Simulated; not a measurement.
# Direct or indirect: WSeS sheet (P3m1)

```
W Se S
1.0
     3.25191    0.00000    0.00000
    -1.62596    2.81624    0.00000
     0.00000    0.00000   30.27682
W Se S
1 1 1
Direct
  0.00000 0.00000 0.31390
  0.33333 0.66667 0.37048
  0.33333 0.66667 0.26312
```

Method: PBE, independent particles, without spin-orbit coupling, line width 0.1 eV (Gaussian). The band structure gives a fundamental gap of 1.70 eV. The spectrum of vertical transitions near the edge:

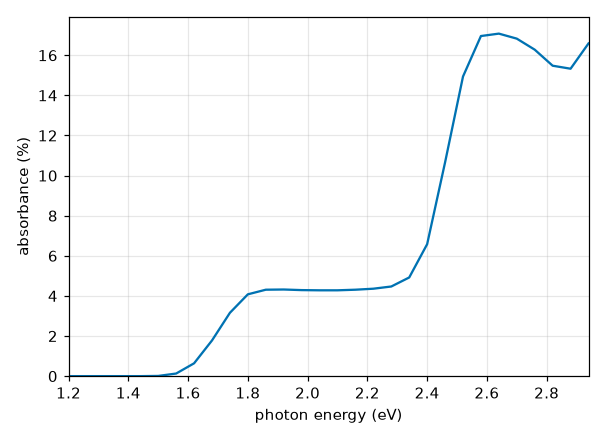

(1) Is the gap direct or indirect, and about where do vertical transitions set in?

Results:

(1) Direct: the band path has its least direct gap at the fundamental one, 1.70 eV, and the curves rise from there. Lines are broadened by 0.1 eV, which spreads the edge.

Note: cells built here by substitution need not match a known phase.

Run times and hardware (PBE, WSeS, 3 atoms, k-mesh 8×8×1, cutoff 420 eV), all on 4 threads of Arm Neoverse V2, shared host:

| run | dense mesh | wall time |
| --- | --- | --- |
| cell relaxation | – | 9.1 s |
| SCF and bands | – | 6 s |
| SCF and optical response | 21×21×1 | 64 s |

[Logs are printed without paths, hosts, clocks, repeated set-up lines and the standing remarks that a program may print on its own settings, such as how far it seeks lower states.]
